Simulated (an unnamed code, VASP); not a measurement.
# Cross-check of BiClO between VASP and the unnamed code, part 2 of 2

One calculation is typed for both programs; each brings its own data sets and cutoff. How far apart do they land?

VASP 6.6.1 and the unnamed code.

So far: The starting structure; VASP: band structure, r2SCANh.

## 3. The unnamed code: band structure, r2SCANh

Level of this step: the unnamed code beside VASP: Kohn-Sham DFT, plane waves, r2SCANh (unnamed code).

The unnamed code runs on its default PAW (the set named soft_2) files.

The same cell, functional, mesh and smearing now go to the unnamed code, which takes its cutoff from its data sets.

input.yaml

```yaml
crystal:
  lattice:
    - [3.88551, 0.0, 0.0]
    - [0.0, 3.88551, 0.0]
    - [0.0, 0.0, 7.3489]
  atoms:
    - { symbol: Bi, position: [0.5, 0.0, 0.32904] }
    - { symbol: Bi, position: [0.0, 0.5, 0.67096] }
    - { symbol: Cl, position: [0.0, 0.5, 0.1472] }
    - { symbol: Cl, position: [0.5, 0.0, 0.8528] }
    - { symbol: O, position: [0.0, 0.0, 0.5] }
    - { symbol: O, position: [0.5, 0.5, 0.5] }
hamiltonian:
  xc: r2scanh
  pseudopotentials: { kind: paw }
kpoints:
  mp_grid: { grid: [4, 4, 2] }
  band_path:
    path:
      - [0.0, 0.0, 0.0]
      - [0.0, 0.4, 0.0]
      - [0.3, 0.5, 0.0]
      - [0.3, 0.3, 0.0]
      - [0.0, 0.0, 0.1]
      - [0.0, 0.0, 0.5]
      - [0.0, 0.4, 0.5]
      - [0.3, 0.5, 0.5]
      - [0.3, 0.3, 0.5]
      - [0.0, 0.5, 0.1]
      - [0.5, 0.5, 0.0]
      - [0.5, 0.5, 0.5]
    npoints: 1
scf:
  occupations: { method: gaussian, width: 0.02 }
  n_extra_bands: 9
output:
  forces: true
  stress: true
  eigenvalues: true
  write_density: true
  write_potential: true
  elf: true
  volumetric_format: npy
```

Launch:

```
$ dft run input.yaml --threads 4 --pin off --max-ram 9216MiB --backend cpu --events-out ev --progress --plain --runs-dir out
```

Numbers of over 12 decimals in the logs are rounded to 6 here.

Output:

```text
Warning: output.stress: scf.convergence.dr2_threshold = 1e-7 eV (the SCF's general default) is looser than the 6e-10 eV advised for a printed stress (1e-10 eV for each atom of the cell: 6). What an SCF threshold leaves in a stress goes as its square root, and in the free energy as the threshold itself, and one threshold admits the most on a small cell: [figures from the program's tests cut] Set scf.convergence.dr2_threshold to 6e-10 eV or tighter. The threshold is an SCF's pass mark: one that does not reach it within its budget of iterations ends unconverged, or closes short of it on a stop that the run arms, and scf.convergence.dr2_threshold's page says what that costs each kind of run
Warning: output.stress: scf.exx.energy_threshold = 1e-6 eV is looser than the 6e-8 eV advised for a stress under a hybrid functional (1e-8 eV for each atom of the cell: 6). Every SCF of the exchange loop can meet its threshold on dr2 while the loop round them stops early: no threshold on dr2 bounds what that leaves in the stress. Set scf.exx.energy_threshold to 6e-8 eV or tighter. The threshold is the loop's pass mark: a loop that does not reach it within its budget of cycles ends unconverged, and scf.exx.energy_threshold's page has the law
scf.n_extra_bands = 9 over 28 filled bands (N_el = 56.0): the run solves 37 bands
Engine: dft, aarch64-unknown-linux-gnu
Pseudopotentials: kind: paw
Pseudopotential: Bi, paw, valence charge 15, recommended cutoff 500 eV (meta_gga), Bi.paw
Pseudopotential: Cl, paw, valence charge 7, recommended cutoff 500 eV (meta_gga), Cl.paw
Pseudopotential: O, paw, valence charge 6, recommended cutoff 500 eV (meta_gga), O.paw
Functional definition: r2SCANh
  parameter a = 0.1
  parameter k0 = 0.174
  parameter k1 = 0.065
  parameter a1 = 4.9479
  exchange = (1 - a)*r2scan_x(k0 = k0, k1 = k1, a1 = a1) + a*exact_x
  correlation = r2scan_c
Crystal: 6 atoms, lattice volume = 110.948 Å³
Basis set: ecut = 500 eV, 2787 PW (Γ), exchange–correlation on 120×120×216 points (64 copies of the dense FFT grid, shifted against one another)
Bands: 37, of which v1, the nominal top of the filled ones, is band 28 counted from 1 (27 counted from 0)
Symmetry: 16 space group operations
Space group: P4/nmm (ITA 129), of the structure as read, at distance tolerance 4.8e-5 Å
k-points: 12 of 32
Non-local potential: Bi, projectors of the file, l = 0: 2, l = 1: 2, l = 2: 2, l = 3: 2
Non-local potential: Cl, projectors of the file, l = 0: 2, l = 1: 2, l = 2: 2
Non-local potential: O, projectors of the file, l = 0: 2, l = 1: 2, l = 2: 1
PAW form: soft (Blöchl's): semilocal exchange-correlation on the pseudo side does not see the compensation charge
PAW frozen core: Bi, regenerated for the run's functional, and the local potential with it (the file was generated under x = pbe(κ = 0.804, μ = 0.219515), c = pbe(β = 0.066725))
PAW frozen core: Cl, regenerated for the run's functional, and the local potential with it (the file was generated under x = pbe(κ = 0.804, μ = 0.219515), c = pbe(β = 0.066725))
PAW frozen core: O, regenerated for the run's functional, and the local potential with it (the file was generated under x = pbe(κ = 0.804, μ = 0.219515), c = pbe(β = 0.066725))
PAW one-centre angular grid: Bi, 590 points (default); XC on 160 Gauss nodes
PAW one-centre angular grid: Cl, 302 points (default); XC on 160 Gauss nodes
PAW one-centre angular grid: O, 302 points (default); XC on 160 Gauss nodes
Initial density: superposition of atomic densities (neutral atoms: chi_scale 0, normalization atom), corrected by the library's trained network
Initial wavefunctions: pseudopotential atomic-orbital guess
Functional: x = r2scan, c = r2scan; τ floored in thin density (d = 2e-4 eV/Å³), warm-up for x = 0.9 r2scan + 0.1 exact, c = r2scan; τ floored in thin density (d = 2e-4 eV/Å³)
SCF iter   1: F=—  HF=-28129.503476 eV  |F-HF|=—  |Δ(HF+E_count)|=         —  Δρ=7.38e-3  dr2=5.98e-2  dr2_τ=1.28e-1  ethr=1.77e-3  ⟨swp⟩=14.4  Hψ=2176  notcnv=0
preconditioner: auto → none  [insulator: Δε(μ)=3.137 eV  Ē_g=19.275 eV  σ=0.020 eV  W_gap=1.00  n_scr=28 (ndim 8)  ℏωp=26.4 eV  f_vac=0.007  D(μ)=0.00/eV (n_scr^D=0)]
SCF iter   2: F=—  HF=-28129.584739 eV  |F-HF|=—  |Δ(HF+E_count)|=   8.13e-2  Δρ=5.81e-3  dr2=2.81e-2  dr2_τ=4.53e-3  ethr=1.07e-4  ⟨swp⟩=6.2  Hψ=1280  notcnv=0  defer=3
SCF iter   3: F=—  HF=-28129.582287 eV  |F-HF|=—  |Δ(HF+E_count)|=   2.45e-3  Δρ=2.76e-3  dr2=1.12e-2  dr2_τ=5.60e-4  ethr=5.01e-5  ⟨swp⟩=4.8  Hψ=1152  notcnv=0  defer=3
SCF iter   4: F=—  HF=-28129.581137 eV  |F-HF|=—  |Δ(HF+E_count)|=   1.15e-3  Δρ=1.20e-3  dr2=1.39e-3  dr2_τ=4.58e-5  ethr=1.99e-5  ⟨swp⟩=3.9  Hψ=1011  notcnv=0  defer=3
iter 5 solved again at ethr=1.17e-7 eV; its pass at ethr=2.48e-6 eV (dr2=6.53e-5 eV) is discarded
SCF iter   5: F=-28129.581085 eV  HF=-28129.581094 eV  |F-HF|=8.83e-6  |Δ(HF+E_count)|=   4.32e-5  Δρ=3.08e-4  dr2=6.89e-5  dr2_τ=8.79e-6  ethr=1.17e-7  ⟨swp⟩=3.3  Hψ=1852  notcnv=0
SCF 1 stopped early in 5 iterations: F = -28129.581085 eV  dr2 = 6.89e-5
  greatest PAW one-centre occupation: 0.990 electrons in one spin orbital (limit 2), on the Bi atom at site 1 (counted from 0), in its partial waves of l = 2
Initial density: handed on by an earlier stage of this run
Initial wavefunctions: those handed on with the density
Functional: x = 0.9 r2scan + 0.1 exact, c = r2scan; τ floored in thin density (d = 2e-4 eV/Å³)
Frozen-core exchange: fock
SCF iter   1: F=—  HF=-28126.884348 eV  |F-HF|=—  |Δ(HF+E_count)|=         —  Δρ=2.22e-3  dr2=6.22e-3  dr2_τ=1.54e-4  ethr=1.23e-6  ⟨swp⟩=8.1  Hψ=2030  notcnv=0
preconditioner: auto → none  [insulator: Δε(μ)=3.757 eV  Ē_g=20.322 eV  σ=0.020 eV  W_gap=1.00  n_scr=28 (ndim 8)  ℏωp=26.4 eV  f_vac=0.008  D(μ)=0.00/eV (n_scr^D=0)]
SCF iter   2: F=—  HF=-28126.883260 eV  |F-HF|=—  |Δ(HF+E_count)|=   1.09e-3  Δρ=6.78e-4  dr2=4.64e-4  dr2_τ=4.42e-5  ethr=1.23e-6  ⟨swp⟩=4.0  Hψ=1378  notcnv=0
SCF iter   3: F=—  HF=-28126.884386 eV  |F-HF|=—  |Δ(HF+E_count)|=   1.13e-3  Δρ=2.66e-4  dr2=5.05e-5  dr2_τ=3.15e-6  ethr=6.91e-7  ⟨swp⟩=3.0  Hψ=806  notcnv=0
SCF iter   4: F=—  HF=-28126.884398 eV  |F-HF|=—  |Δ(HF+E_count)|=   1.23e-5  Δρ=1.15e-4  dr2=9.93e-6  dr2_τ=6.94e-7  ethr=8.50e-8  ⟨swp⟩=3.2  Hψ=949  notcnv=0
SCF iter   5: F=—  HF=-28126.884403 eV  |F-HF|=—  |Δ(HF+E_count)|=   5.00e-6  Δρ=1.46e-5  dr2=1.98e-6  dr2_τ=2.27e-8  ethr=1.26e-8  ⟨swp⟩=3.2  Hψ=1001  notcnv=0
SCF iter   6: F=—  HF=-28126.884418 eV  |F-HF|=—  |Δ(HF+E_count)|=   1.51e-5  Δρ=5.28e-5  dr2=3.35e-6  dr2_τ=2.39e-7  ethr=3.04e-10  ⟨swp⟩=5.0  Hψ=1660  notcnv=0  defer=3
SCF iter   7: F=-28126.884417 eV  HF=-28126.884417 eV  |F-HF|=1.35e-8  |Δ(HF+E_count)|=   7.76e-7  Δρ=3.82e-6  dr2=5.37e-8  dr2_τ=1.36e-9  ethr=3.04e-10  ⟨swp⟩=4.0  Hψ=1123  notcnv=0
SCF 2 converged in 7 iterations: F = -28126.884417 eV  dr2 = 5.37e-8
  Residual-converged pass: ⟨swp⟩=3.0  Hψ=1014  notcnv=0  max |occ|·‖R‖ = 6.4e-6 eV (tolerance 6.7e-6 eV)  dr2=5.32e-8  dr2_τ=1.34e-9  dr2_onsite=1.11e-9  max |Δocc| = 0.0e0
hybrid outer 1: dexx = +1.061e-3 eV, tail = 9.82e-7 eV
Frozen-core exchange: fock
SCF iter   1: F=—  HF=-28126.884393 eV  |F-HF|=—  |Δ(HF+E_count)|=         —  Δρ=6.67e-6  dr2=3.76e-8  dr2_τ=2.83e-9  ethr=8.77e-9  ⟨swp⟩=5.8  Hψ=1032  notcnv=0
preconditioner: auto → none  [insulator: Δε(μ)=3.749 eV  Ē_g=20.330 eV  σ=0.020 eV  W_gap=1.00  n_scr=28 (ndim 8)  ℏωp=26.4 eV  f_vac=0.009  D(μ)=0.00/eV (n_scr^D=0)]
SCF iter   2: F=—  HF=-28126.884393 eV  |F-HF|=—  |Δ(HF+E_count)|=   1.76e-8  Δρ=2.37e-6  dr2=4.02e-9  dr2_τ=7.50e-10  ethr=5.51e-11  ⟨swp⟩=4.0  Hψ=1216  notcnv=0
SCF iter   3: F=-28126.884393 eV  HF=-28126.884393 eV  |F-HF|=2.69e-10  |Δ(HF+E_count)|=   7.39e-9  Δρ=1.10e-6  dr2=9.69e-10  dr2_τ=1.04e-10  ethr=5.84e-12  ⟨swp⟩=3.9  Hψ=1085  notcnv=0  defer=2
SCF 3 converged in 3 iterations: F = -28126.884393 eV  dr2 = 9.69e-10
  Residual-converged pass: ⟨swp⟩=3.3  Hψ=1045  notcnv=0  max |occ|·‖R‖ = 7.4e-7 eV (tolerance 7.7e-7 eV)  dr2=9.69e-10  dr2_τ=1.04e-10  dr2_onsite=1.03e-10  max |Δocc| = 0.0e0
hybrid outer 2: dexx = +7.542e-9 eV, tail = 2.39e-9 eV, Δε = 5.56e-4 eV (about 3.51e-5 eV left of the loop's levels), ΔF = 1.09e-3 eV/Å (tail 2.85e-4)
NSCF: frozen V_eff on 12 k-points
hybrid SCF converged: 2 outer / 10 inner (+5 warm-up), last move |dexx| = 7.54e-9 eV, tail = 2.39e-9 eV
Stability not checked: this state was not tested for a lower state beside it, because the functional holds exact exchange (a hybrid, or Hartree-Fock), whose exchange loop this test does not read (fock_operator; see scf.lower_state_search)
Free energy (F): -28126.884393 eV
Frozen-core exchange: fock
Harris-Foulkes:  -28126.884393 eV  (|F-HF|=2.69e-10)
Internal energy: -28126.884393 eV  (E = F + TS)
E sigma→0 (E₀):  -28126.884393 eV
Fermi energy:    9.037787 eV
--- Per-component energies (eV) ---
  E_band       = -278.114393
  E_kinetic    = 1275.394900
  E_local      = -4727.616113  (includes V_loc(G=0)·N_el)
  E_nonlocal   = 1283.729328
  E_hartree    = 1669.094941
  E_xc         = -582.369092
  E_vxc        = -720.336117  (∫ρ·V_xc dr)
  E_exx        = -64.995399  (= α·E_x^exact, valence–valence)
  E_paw        = -23020.467982  (= ΣΔE_a)
  E_vpaw       = -639.098153  (= ΣTr[D̂ρ^β])
  E_aug_tail   = 0.001220  (compensation charges beyond the density's cutoff)
  E_vtau       = 41.610139  (kinetic-family band-sum trace: ∫τ·v_τ [+ j·A + Jᵃ·Aᵃ] dr)
  E_ewald      = -3960.893269
  E_core_change = 1.237071  (= ΣΔE_core)
  E_smearing   = -0.000000  (= −TS)
  E_closure    = 0.000000  (closes the sum)
  Σ components = -28126.884393   (vs F -28126.884393, Δ=0.00e0)
--- Forces (eV/Å), atoms counted from 1 ---
  atom   1  Bi     0.00000000     0.00000000     0.21184312
  atom   2  Bi     0.00000000     0.00000000    -0.21184312
  atom   3  Cl    -0.00000000     0.00000000     0.06461059
  atom   4  Cl    -0.00000000     0.00000000    -0.06461059
  atom   5  O      0.00000000     0.00000000     0.00000000
  atom   6  O      0.00000000     0.00000000     0.00000000
  max |Σ_I F_I| component: 4.52e-26 eV/Å
--- Stress (GPa, compression-positive) ---
        0.298854       0.000000       0.000000
        0.000000       0.298854       0.000000
        0.000000       0.000000       0.435093
  P = ⅓ Tr σ = 0.3443 GPa (3.443 kbar)
--- Band table (eV; the first three rows and the last of 12) ---
  k-point 0: bands = [... 24 lower, 6.0112, 6.0112, 6.1495, 6.4569, 11.4626, 12.1395, 13.7906, 13.7906, ... 5 higher]
  k-point 1: bands = [... 24 lower, 6.2993, 6.2993, 6.7642, 6.7738, 10.9121, 11.4027, 13.8154, 13.8154, ... 5 higher]
  k-point 2: bands = [... 24 lower, 6.0438, 6.5549, 6.8593, 6.8757, 12.7710, 13.1125, 13.2431, 13.4650, ... 5 higher]
  k-point 11: bands = [... 24 lower, 5.6564, 5.6564, 6.3737, 6.3737, 12.8904, 12.8904, 14.6073, 14.6073, ... 5 higher]
```

The job ended after 90 s (4 threads of Arm Neoverse V1, shared host; peak memory 2 GiB; 5.4 min of CPU time).

In the SCF lines HF is the Harris–Foulkes energy and dr2 the Hartree energy of the density residual, in eV; the loop may stop once dr2 is under the threshold and the program's other checks hold. Hψ counts applications of the Hamiltonian.

## 4. Side by side

Known differences besides the PAW data sets themselves: exact exchange at q = 0 is treated differently, which shows on coarse meshes; VASP keeps PBE cores, the unnamed code makes them for the functional; the cutoff is 500 eV in the unnamed code and 520 eV in VASP; VASP takes a coarser grid for exact exchange (PRECFOCK = Fast). Total energies have different zeros and are not compared.

The two programs side by side:

```
                     quantity  unnamed  VASP  difference
gap over the path points (eV)   3.649  3.643      +0.006
```

Forces (eV/Å; atoms numbered as in POSCAR):

```
atom       unnamed x, y, z          VASP x, y, z
 Bi1   0.000, 0.000, 0.212   0.000, 0.000, 0.102
 Bi2  0.000, 0.000, -0.212  0.000, 0.000, -0.102
 Cl3   0.000, 0.000, 0.065   0.000, 0.000, 0.057
 Cl4  0.000, 0.000, -0.065  0.000, 0.000, -0.057
  O5   0.000, 0.000, 0.000   0.000, 0.000, 0.000
  O6   0.000, 0.000, 0.000   0.000, 0.000, 0.000
```

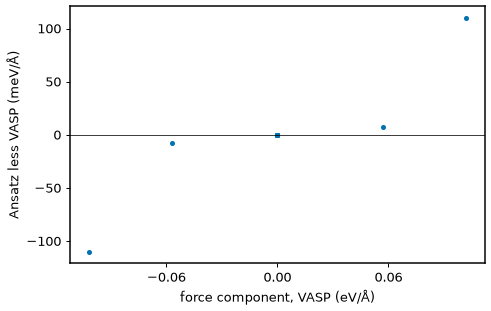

Difference of the force components against their size.

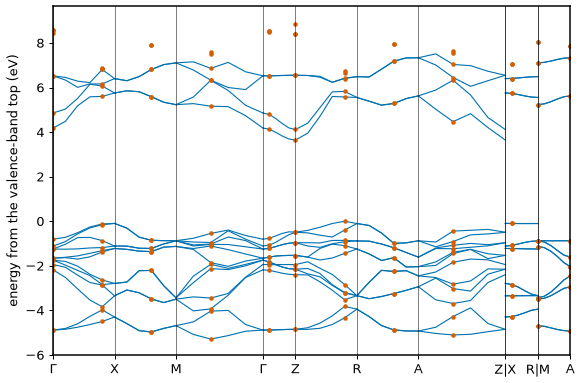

Bands from VASP (lines) and levels from the unnamed code (dots). Dots without a line are higher empty bands that the VASP plot leaves out.

Levels at points of the path, from each program's valence-band top (eV; 4 filled, then empty):

```
k (reciprocal lattice)                                 unnamed                                    VASP
     0.000 0.000 0.000  -1.25 -1.25 -1.11 -0.81 4.20 4.88 6.53  -1.25 -1.25 -1.11 -0.81 4.18 4.86 6.53
     0.000 0.400 0.000  -1.18 -0.87 -0.16 -0.12 5.60 6.06 6.16  -1.18 -0.87 -0.15 -0.12 5.60 6.07 6.16
     0.300 0.500 0.000  -1.22 -1.22 -0.85 -0.85 5.59 5.59 6.82  -1.22 -1.22 -0.85 -0.85 5.59 5.59 6.81
     0.300 0.300 0.000  -1.04 -1.02 -0.96 -0.55 5.17 6.32 6.33  -1.04 -1.02 -0.96 -0.55 5.16 6.32 6.33
     0.000 0.000 0.100  -1.22 -1.22 -1.07 -0.76 4.14 4.81 6.53  -1.22 -1.22 -1.07 -0.76 4.13 4.79 6.53
     0.000 0.000 0.500  -0.96 -0.96 -0.50 -0.49 3.65 4.14 6.55  -0.96 -0.96 -0.50 -0.49 3.64 4.11 6.55
     0.000 0.400 0.500   -0.92 -0.86 -0.40 0.00 5.57 5.83 6.41   -0.92 -0.86 -0.40 0.00 5.58 5.83 6.41
     0.300 0.500 0.500  -1.19 -1.19 -0.99 -0.99 5.29 5.29 7.19  -1.19 -1.19 -0.99 -0.99 5.29 5.29 7.18
     0.300 0.300 0.500  -1.24 -1.09 -0.91 -0.44 4.47 6.34 6.45  -1.23 -1.08 -0.91 -0.44 4.47 6.33 6.45
     0.000 0.500 0.100  -1.09 -1.09 -0.10 -0.10 5.73 5.73 6.40  -1.09 -1.09 -0.10 -0.10 5.74 5.74 6.41
```

The forces differ by 37 meV/Å r.m.s., which is 94.5 % of the r.m.s. force of 0.04 eV/Å (both taken over all components). Among the levels compared (up to four filled and three empty ones at each point), filled levels agree within 13 meV and empty ones within 26 meV.

## 5. Looking for the cause

The difference is large enough to ask for its cause, so further runs change the set-up of one program at a time, as the table lists.

```
                                    run  r.m.s. force difference (meV/Å)
                               as above                               37
     cores kept as stored, as VASP does                               35
The unnamed code's larger PAW set (cutoff 900 eV)                               36
```

Wall times of the further runs, in the table's order: the unnamed code 89 s and the unnamed code 6.2 min, on 4 threads of Arm Neoverse V1, shared host.

## 6. Outcome

| Quantity | Value |
| --- | --- |
| r.m.s. force difference (band structure, r2SCANh) | 37 meV/Å |

In words: The r.m.s. force difference is 37 meV/Å (band structure, r2SCANh), beyond the 12 meV/Å picked in this series as the mark of a large difference. For band structure, r2SCANh: no further run halves the r.m.s. force difference; only the unnamed code's side was varied. 1 further run on this material is not shown. How closely two codes agree says nothing of how well the functional describes the real material.

[Lines on the potential files, build, host, timing and source positions are cut from VASP's logs without a mark.]

[Logs are printed without paths, hosts, clocks, repeated set-up lines and the standing remarks that a program may print on its own settings, such as how far it seeks lower states.]

[Hosts, paths, dates, database ids (printed as entryN), source tags and the programs' standing remarks are cut or masked in the printed files.]
